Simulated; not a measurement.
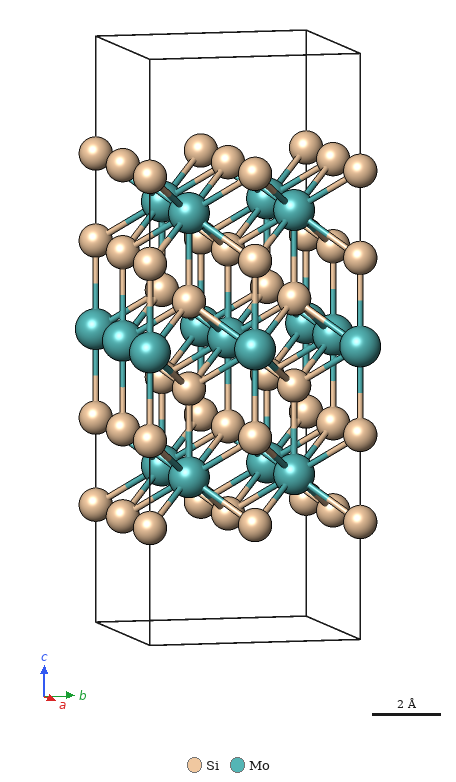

*The structure as given in the input (ball-and-stick view of the 2 × 2 repeat of the cell, with the vacuum cut short, seen slightly off an axis).*

## Geometry relaxation, with input and output: MoSi2 (part 1 of 2)

- system: MoSi2 (slab, 9 atoms in the cell)
- method: DFT, PBE, plane waves, PAW, Ueff = 4 eV on Mo d, no spin polarisation

The structure derives from a Materials Project entry.

**The input**
```yaml
crystal:
  lattice:
    - [3.2168683115, 0.0, 0.0]
    - [0.0, 3.2168683115, 0.0]
    - [0.0, 0.0, 25.4696606484]
  atoms:
    - { symbol: Si, position: [0.0, 0.0, 0.2944679988] }
    - { symbol: Mo, position: [0.5, 0.5, 0.3454465471] }
    - { symbol: Si, position: [0.0, 0.0, 0.3964250954] }
    - { symbol: Si, position: [0.5, 0.5, 0.4490214517] }
    - { symbol: Mo, position: [0.0, 0.0, 0.5] }
    - { symbol: Si, position: [0.5, 0.5, 0.5509785483] }
    - { symbol: Si, position: [0.0, 0.0, 0.6035749046] }
    - { symbol: Mo, position: [0.5, 0.5, 0.6545534529] }
    - { symbol: Si, position: [0.0, 0.0, 0.7055320012] }
basis:
  ecutwfc: "36.7 Ry"
kpoints:
  mp_grid: { grid: [11, 11, 1] }
hamiltonian:
  xc: pbe
  hubbard: { sites: [{ species: Mo, l: d, u_eff: 4.0 }], double_counting: fll }
scf:
  occupations: { method: gaussian, width: 0.1 }
  convergence: { dr2_threshold: 1.0e-06 }
output:
  forces: true
  eigenvalues: true
relax:
  adjacent_minimum: "off"
  f_tol: 0.02
  max_steps: 60
efield:
  axis: 3
  dipole_correction: true
  ramp_width: 0.04
```

Launched with:
```bash
dft run input.yaml --threads 4 --pin off --max-ram 8192MiB --backend cpu --events-out ev --progress --plain --runs-dir out
```

**The program's output**
```
Warning: scf.convergence.dr2_threshold = 1e-6 eV is looser than this run's default, which is 1e-7 eV or tighter. The error in the forces grows as the threshold's square root, so leave the key out unless less accurate forces are enough
Si: projections on atomic orbitals take those of the free atom [Ne] 3s2 3p2, of charge +0.00 (hamiltonian.pseudopotentials.projection_atoms); the dataset's partial waves leave at most 6.1e-8 of an orbital's norm unspanned inside its sphere
Mo: projections on atomic orbitals take those of the free atom [Ar 3d10] 4s2 4p6 4d5 5s1, of charge +0.00 (hamiltonian.pseudopotentials.projection_atoms); the dataset's partial waves leave at most 6.0e-6 of an orbital's norm unspanned inside its sphere
Engine: dft, aarch64-unknown-linux-gnu
Pseudopotentials: kind: paw
Pseudopotential: Si, paw, valence charge 4, recommended cutoff 420 eV (normal), Si.paw
Pseudopotential: Mo, paw, valence charge 14, recommended cutoff 420 eV (normal), Mo.paw
Functional definition: PBE
  parameter kappa = 0.804
  parameter beta = 0.06672455060314922
  exchange = pbe_x(kappa = kappa, mu = beta*pi^2/3)
  correlation = pbe_c(beta = beta)
Crystal: 9 atoms, lattice volume = 263.566 Å³
Basis set: ecut = 499.3289376138798 eV, 6641 PW (Γ), exchange–correlation on 48×48×384 points (8 copies of the dense FFT grid, shifted against one another)
Bands: 42, of which v1, the nominal top of the filled ones, is band 33 counted from 1 (32 counted from 0)
Symmetry: 8 space group operations
k-points: 21 of 121
Non-local potential: Si, projectors of the file, l = 0: 2, l = 1: 2, l = 2: 2
Non-local potential: Mo, projectors of the file, l = 0: 3, l = 1: 2, l = 2: 2, l = 3: 1
PAW form: soft (Blöchl's): semilocal exchange-correlation on the pseudo side does not see the compensation charge
PAW one-centre angular grid: Si, 110 points (default); XC on 64 Gauss nodes
PAW one-centre angular grid: Mo, 590 points (default); XC on 64 Gauss nodes
Initial density: superposition of atomic densities (neutral atoms: chi_scale 0, normalization atom)
Initial wavefunctions: pseudopotential atomic-orbital guess
Functional: x = pbe(κ = 0.804, μ = 0.2195149727645171), c = pbe(β = 0.06672455060314922)
SCF iter   1: F=—  HF=-18672.688069 eV  |F-HF|=—  |Δ(HF+E_count)|=         —  Δρ=5.35e-2  dr2=2.08e1  ethr=3.10e-3  p=0.000 e·Å  D=2.57e-14 V/Å  ΔV_dip=-0.00 eV  dr2_dipole=2.36e-9  V_vac-E_F(+/−)=6.59/6.59 eV  ⟨swp⟩=11.4  Hψ=5343  notcnv=0
efield: sawtooth ramp at fractional position 0.9800 (placed from the atoms, in the widest stretch of the axis that holds none; the zero of the levels goes with the place), width 0.0400; the density the first Hamiltonian is built on has a dipole p = 0.000 e·Å; the dipole correction subtracts the counter field D = 2.57e-14 V/Å, which shifts the + side's vacuum level by -0.00 eV against the − side's; the planar-averaged density in the ramp window peaks in size at 2.9e-7 e/Å³
preconditioner: auto → LDOS  [metal: Δε(μ)=0.045 eV  Ē_g=6.905 eV  σ=0.100 eV  W_gap=0.24  n_scr=44 (ndim 8)  ℏωp=14.8 eV  f_vac=0.442  D(μ)=3.69/eV (n_scr^D=12)  β→1.0]
SCF iter   2: F=—  HF=-18671.139286 eV  |F-HF|=—  |Δ(HF+E_count)|=    1.55e0  Δρ=3.94e-2  dr2=9.24e0  ethr=3.10e-3  p=-0.000 e·Å  D=-1.45e-6 V/Å  ΔV_dip=0.00 eV  dr2_dipole=8.79e-10  V_vac-E_F(+/−)=5.07/5.07 eV  ⟨swp⟩=4.0  Hψ=2319  notcnv=0  defer=52
SCF iter   3: F=—  HF=-18674.206579 eV  |F-HF|=—  |Δ(HF+E_count)|=    3.07e0  Δρ=6.06e-2  dr2=1.05e2  ethr=3.10e-3  p=-0.000 e·Å  D=-1.64e-6 V/Å  ΔV_dip=0.00 eV  dr2_dipole=9.19e-9  V_vac-E_F(+/−)=4.07/4.07 eV  ⟨swp⟩=4.2  Hψ=2039  notcnv=0  defer=77  recentre
SCF iter   4: F=—  HF=-18670.086649 eV  |F-HF|=—  |Δ(HF+E_count)|=    4.12e0  Δρ=1.15e-2  dr2=8.44e-1  ethr=3.10e-3  p=-0.000 e·Å  D=-9.32e-8 V/Å  ΔV_dip=0.00 eV  dr2_dipole=4.32e-9  V_vac-E_F(+/−)=5.13/5.13 eV  ⟨swp⟩=3.7  Hψ=1983  notcnv=0  defer=53
SCF iter   5: F=—  HF=-18670.092007 eV  |F-HF|=—  |Δ(HF+E_count)|=   5.36e-3  Δρ=6.87e-3  dr2=2.91e-1  ethr=1.28e-3  p=0.000 e·Å  D=1.59e-5 V/Å  ΔV_dip=-0.00 eV  dr2_dipole=1.18e-7  V_vac-E_F(+/−)=4.48/4.48 eV  ⟨swp⟩=3.6  Hψ=1732  notcnv=0  defer=48
SCF iter   6: F=—  HF=-18670.065614 eV  |F-HF|=—  |Δ(HF+E_count)|=   2.64e-2  Δρ=2.19e-3  dr2=1.64e-2  ethr=4.41e-4  p=0.000 e·Å  D=7.33e-6 V/Å  ΔV_dip=-0.00 eV  dr2_dipole=3.31e-9  V_vac-E_F(+/−)=4.60/4.60 eV  ⟨swp⟩=2.1  Hψ=1274  notcnv=0  defer=48
SCF iter   7: F=—  HF=-18670.070191 eV  |F-HF|=—  |Δ(HF+E_count)|=   4.58e-3  Δρ=9.24e-4  dr2=2.82e-3  ethr=2.48e-5  p=0.000 e·Å  D=5.24e-7 V/Å  ΔV_dip=-0.00 eV  dr2_dipole=2.25e-9  V_vac-E_F(+/−)=4.62/4.62 eV  ⟨swp⟩=2.4  Hψ=1614  notcnv=0  defer=48
SCF iter   8: F=—  HF=-18670.069983 eV  |F-HF|=—  |Δ(HF+E_count)|=   2.09e-4  Δρ=2.45e-4  dr2=2.81e-4  ethr=4.27e-6  p=0.000 e·Å  D=6.90e-7 V/Å  ΔV_dip=-0.00 eV  dr2_dipole=1.30e-9  V_vac-E_F(+/−)=4.62/4.62 eV  ⟨swp⟩=3.0  Hψ=1660  notcnv=0  defer=48
SCF iter   9: F=—  HF=-18670.070198 eV  |F-HF|=—  |Δ(HF+E_count)|=   2.15e-4  Δρ=1.06e-4  dr2=6.50e-5  ethr=4.25e-7  p=0.000 e·Å  D=3.84e-7 V/Å  ΔV_dip=-0.00 eV  dr2_dipole=2.96e-9  V_vac-E_F(+/−)=4.62/4.62 eV  ⟨swp⟩=2.2  Hψ=1283  notcnv=0  defer=48
SCF iter  10: F=—  HF=-18670.070197 eV  |F-HF|=—  |Δ(HF+E_count)|=   2.69e-7  Δρ=4.26e-5  dr2=1.03e-5  ethr=9.85e-8  p=0.000 e·Å  D=7.15e-7 V/Å  ΔV_dip=-0.00 eV  dr2_dipole=9.57e-9  V_vac-E_F(+/−)=4.62/4.62 eV  ⟨swp⟩=2.2  Hψ=1252  notcnv=0  defer=48
SCF iter  11: F=—  HF=-18670.070197 eV  |F-HF|=—  |Δ(HF+E_count)|=   3.38e-7  Δρ=1.95e-5  dr2=2.30e-6  ethr=1.57e-8  p=-0.000 e·Å  D=-3.65e-7 V/Å  ΔV_dip=0.00 eV  dr2_dipole=1.65e-8  V_vac-E_F(+/−)=4.62/4.62 eV  ⟨swp⟩=2.9  Hψ=1550  notcnv=0  defer=48
SCF iter  12: F=-18670.070196 eV  HF=-18670.070197 eV  |F-HF|=7.04e-7  |Δ(HF+E_count)|=   9.94e-8  Δρ=1.11e-5  dr2=9.75e-7  ethr=1.52e-9  p=0.000 e·Å  D=4.63e-7 V/Å  ΔV_dip=-0.00 eV  dr2_dipole=1.32e-8  V_vac-E_F(+/−)=4.62/4.62 eV  ⟨swp⟩=18.1  Hψ=5145  notcnv=0
SCF 1 converged in 12 iterations: F = -18670.070196 eV  dr2 = 9.75e-7
  greatest PAW one-centre occupation: 0.998 electrons in one spin orbital (limit 2), on the Mo atom at site 7 (counted from 0), in its partial waves of l = 0
relax step   1: F+E_penalty+E_count = -18670.07019640 eV  Δ(F+E_penalty+E_count) = +0.000e0 eV  max|allowed force component| = 8.340e-1 eV/Å  Δτ_max = 0.0000 Å  (12 SCF iters, accepted)
Initial density: handed on by an earlier stage of this run
Initial wavefunctions: those handed on with the density
iter 1 solved again at ethr=7.88e-5 eV; its pass at ethr=3.10e-3 eV (dr2=5.20e-2 eV) is discarded
SCF iter   1: F=—  HF=-18670.179344 eV  |F-HF|=—  |Δ(HF+E_count)|=         —  Δρ=3.95e-3  dr2=5.69e-2  ethr=7.88e-5  p=0.000 e·Å  D=4.63e-7 V/Å  ΔV_dip=-0.00 eV  dr2_dipole=1.17e-7  V_vac-E_F(+/−)=4.56/4.56 eV  ⟨swp⟩=2.1  Hψ=3489  notcnv=0  defer=48
efield: sawtooth ramp at fractional position 0.9800 (handed on by an earlier solve), width 0.0400; the density the first Hamiltonian is built on has a dipole p = 0.000 e·Å; the dipole correction subtracts the counter field D = 4.63e-7 V/Å, which shifts the + side's vacuum level by -0.00 eV against the − side's; the planar-averaged density in the ramp window peaks in size at 2.4e-6 e/Å³
preconditioner: auto → LDOS  [metal: Δε(μ)=0.082 eV  Ē_g=6.719 eV  σ=0.100 eV  W_gap=0.38  n_scr=44 (ndim 8)  ℏωp=14.8 eV  f_vac=0.462  D(μ)=0.99/eV (n_scr^D=6)  β→1.0]
SCF iter   2: F=—  HF=-18670.178099 eV  |F-HF|=—  |Δ(HF+E_count)|=   1.24e-3  Δρ=2.05e-3  dr2=3.34e-2  ethr=7.88e-5  p=0.000 e·Å  D=3.13e-6 V/Å  ΔV_dip=-0.00 eV  dr2_dipole=4.81e-7  V_vac-E_F(+/−)=4.51/4.51 eV  ⟨swp⟩=2.6  Hψ=1505  notcnv=0  defer=48
SCF iter   3: F=—  HF=-18670.178275 eV  |F-HF|=—  |Δ(HF+E_count)|=   1.76e-4  Δρ=1.96e-3  dr2=5.89e-2  ethr=5.06e-5  p=0.000 e·Å  D=1.19e-5 V/Å  ΔV_dip=-0.00 eV  dr2_dipole=7.50e-7  V_vac-E_F(+/−)=4.54/4.54 eV  ⟨swp⟩=2.1  Hψ=1246  notcnv=0  defer=48
SCF iter   4: F=—  HF=-18670.174996 eV  |F-HF|=—  |Δ(HF+E_count)|=   3.28e-3  Δρ=9.52e-4  dr2=8.77e-3  ethr=5.06e-5  p=0.000 e·Å  D=4.41e-6 V/Å  ΔV_dip=-0.00 eV  dr2_dipole=7.69e-8  V_vac-E_F(+/−)=4.55/4.55 eV  ⟨swp⟩=1.2  Hψ=903  notcnv=0  defer=48
SCF iter   5: F=—  HF=-18670.174245 eV  |F-HF|=—  |Δ(HF+E_count)|=   7.51e-4  Δρ=1.69e-4  dr2=1.88e-4  ethr=1.33e-5  p=0.000 e·Å  D=2.56e-6 V/Å  ΔV_dip=-0.00 eV  dr2_dipole=1.18e-8  V_vac-E_F(+/−)=4.55/4.55 eV  ⟨swp⟩=2.0  Hψ=1091  notcnv=0  defer=48
SCF iter   6: F=—  HF=-18670.174413 eV  |F-HF|=—  |Δ(HF+E_count)|=   1.68e-4  Δρ=8.32e-5  dr2=5.51e-5  ethr=2.84e-7  p=0.000 e·Å  D=2.17e-6 V/Å  ΔV_dip=-0.00 eV  dr2_dipole=3.90e-8  V_vac-E_F(+/−)=4.55/4.55 eV  ⟨swp⟩=2.5  Hψ=1368  notcnv=0  defer=48
SCF iter   7: F=—  HF=-18670.174410 eV  |F-HF|=—  |Δ(HF+E_count)|=   2.26e-6  Δρ=3.34e-5  dr2=1.22e-5  ethr=8.35e-8  p=0.000 e·Å  D=6.63e-6 V/Å  ΔV_dip=-0.00 eV  dr2_dipole=5.75e-8  V_vac-E_F(+/−)=4.55/4.55 eV  ⟨swp⟩=2.1  Hψ=1126  notcnv=0  defer=48
SCF iter   8: F=-18670.174409 eV  HF=-18670.174410 eV  |F-HF|=2.82e-7  |Δ(HF+E_count)|=   9.20e-7  Δρ=1.33e-5  dr2=6.19e-7  ethr=1.52e-9  p=0.000 e·Å  D=2.51e-6 V/Å  ΔV_dip=-0.00 eV  dr2_dipole=2.93e-9  V_vac-E_F(+/−)=4.55/4.55 eV  ⟨swp⟩=16.1  Hψ=5479  notcnv=0
SCF 2 converged in 8 iterations: F = -18670.174409 eV  dr2 = 6.19e-7
  greatest PAW one-centre occupation: 0.998 electrons in one spin orbital (limit 2), on the Mo atom at site 1 (counted from 0), in its partial waves of l = 0
relax step   2: F+E_penalty+E_count = -18670.17440928 eV  Δ(F+E_penalty+E_count) = -1.042e-1 eV  max|allowed force component| = 1.432e-1 eV/Å  Δτ_max = 0.1291 Å  (8 SCF iters, accepted)
SCF iter   1: F=—  HF=-18670.176048 eV  |F-HF|=—  |Δ(HF+E_count)|=         —  Δρ=9.90e-4  dr2=1.44e-2  ethr=7.46e-6  p=0.000 e·Å  D=2.51e-6 V/Å  ΔV_dip=-0.00 eV  dr2_dipole=8.14e-7  V_vac-E_F(+/−)=4.52/4.52 eV  ⟨swp⟩=3.6  Hψ=2386  notcnv=0  defer=42
efield: sawtooth ramp at fractional position 0.9800 (handed on by an earlier solve), width 0.0400; the density the first Hamiltonian is built on has a dipole p = 0.000 e·Å; the dipole correction subtracts the counter field D = 2.51e-6 V/Å, which shifts the + side's vacuum level by -0.00 eV against the − side's; the planar-averaged density in the ramp window peaks in size at 2.0e-6 e/Å³
preconditioner: auto → LDOS  [metal: Δε(μ)=0.082 eV  Ē_g=6.714 eV  σ=0.100 eV  W_gap=0.38  n_scr=44 (ndim 8)  ℏωp=14.8 eV  f_vac=0.462  D(μ)=0.92/eV (n_scr^D=6)  β→1.0]
SCF iter   2: F=—  HF=-18670.182741 eV  |F-HF|=—  |Δ(HF+E_count)|=   6.69e-3  Δρ=1.60e-3  dr2=1.07e-1  ethr=7.46e-6  p=0.000 e·Å  D=1.30e-5 V/Å  ΔV_dip=-0.00 eV  dr2_dipole=1.85e-6  V_vac-E_F(+/−)=4.55/4.55 eV  ⟨swp⟩=3.5  Hψ=1938  notcnv=0  defer=40  recentre
SCF iter   3: F=—  HF=-18670.175324 eV  |F-HF|=—  |Δ(HF+E_count)|=   7.42e-3  Δρ=6.29e-4  dr2=7.25e-3  ethr=7.46e-6  p=-0.000 e·Å  D=-3.16e-6 V/Å  ΔV_dip=0.00 eV  dr2_dipole=2.39e-7  V_vac-E_F(+/−)=4.53/4.53 eV  ⟨swp⟩=2.7  Hψ=1352  notcnv=0  defer=40
SCF iter   4: F=—  HF=-18670.174874 eV  |F-HF|=—  |Δ(HF+E_count)|=   4.50e-4  Δρ=2.44e-4  dr2=2.35e-4  ethr=7.46e-6  p=-0.000 e·Å  D=-2.76e-6 V/Å  ΔV_dip=0.00 eV  dr2_dipole=1.25e-8  V_vac-E_F(+/−)=4.53/4.53 eV  ⟨swp⟩=2.0  Hψ=995  notcnv=0  defer=40
SCF iter   5: F=—  HF=-18670.175041 eV  |F-HF|=—  |Δ(HF+E_count)|=   1.67e-4  Δρ=1.06e-4  dr2=1.82e-5  ethr=3.55e-7  p=-0.000 e·Å  D=-4.73e-6 V/Å  ΔV_dip=0.00 eV  dr2_dipole=3.07e-10  V_vac-E_F(+/−)=4.53/4.53 eV  ⟨swp⟩=2.9  Hψ=1370  notcnv=0  defer=43
SCF iter   6: F=—  HF=-18670.175045 eV  |F-HF|=—  |Δ(HF+E_count)|=   3.53e-6  Δρ=3.34e-5  dr2=3.64e-6  ethr=2.76e-8  p=-0.000 e·Å  D=-7.28e-6 V/Å  ΔV_dip=0.00 eV  dr2_dipole=1.51e-9  V_vac-E_F(+/−)=4.53/4.53 eV  ⟨swp⟩=2.0  Hψ=1444  notcnv=0  defer=43
SCF iter   7: F=—  HF=-18670.175046 eV  |F-HF|=—  |Δ(HF+E_count)|=   1.61e-6  Δρ=2.51e-5  dr2=1.01e-5  ethr=1.52e-9  p=-0.000 e·Å  D=-3.74e-6 V/Å  ΔV_dip=0.00 eV  dr2_dipole=8.75e-8  V_vac-E_F(+/−)=4.53/4.53 eV  ⟨swp⟩=14.5  Hψ=4902  notcnv=0  recentre
SCF iter   8: F=—  HF=-18670.175045 eV  |F-HF|=—  |Δ(HF+E_count)|=   9.88e-7  Δρ=1.34e-5  dr2=1.88e-6  ethr=5.51e-9  p=-0.000 e·Å  D=-7.60e-6 V/Å  ΔV_dip=0.00 eV  dr2_dipole=6.33e-9  V_vac-E_F(+/−)=4.53/4.53 eV  ⟨swp⟩=2.2  Hψ=1214  notcnv=0
SCF iter   9: F=-18670.175045 eV  HF=-18670.175045 eV  |F-HF|=1.56e-7  |Δ(HF+E_count)|=   1.23e-7  Δρ=5.92e-6  dr2=2.21e-7  ethr=1.52e-9  p=-0.000 e·Å  D=-6.73e-6 V/Å  ΔV_dip=0.00 eV  dr2_dipole=1.26e-10  V_vac-E_F(+/−)=4.53/4.53 eV  ⟨swp⟩=7.1  Hψ=3238  notcnv=0
SCF 3 converged in 9 iterations: F = -18670.175045 eV  dr2 = 2.21e-7
relax step   3: F+E_penalty+E_count = -18670.17504498 eV  Δ(F+E_penalty+E_count) = -6.357e-4 eV  max|allowed force component| = 1.160e-1 eV/Å  Δτ_max = 0.0109 Å  (9 SCF iters, accepted)
```

The run behind this (9 atoms in its input) took 41 s on 4 threads of Arm Neoverse V2, with a peak memory of 0.84 GiB. The host was shared with other jobs. The program was a development build.
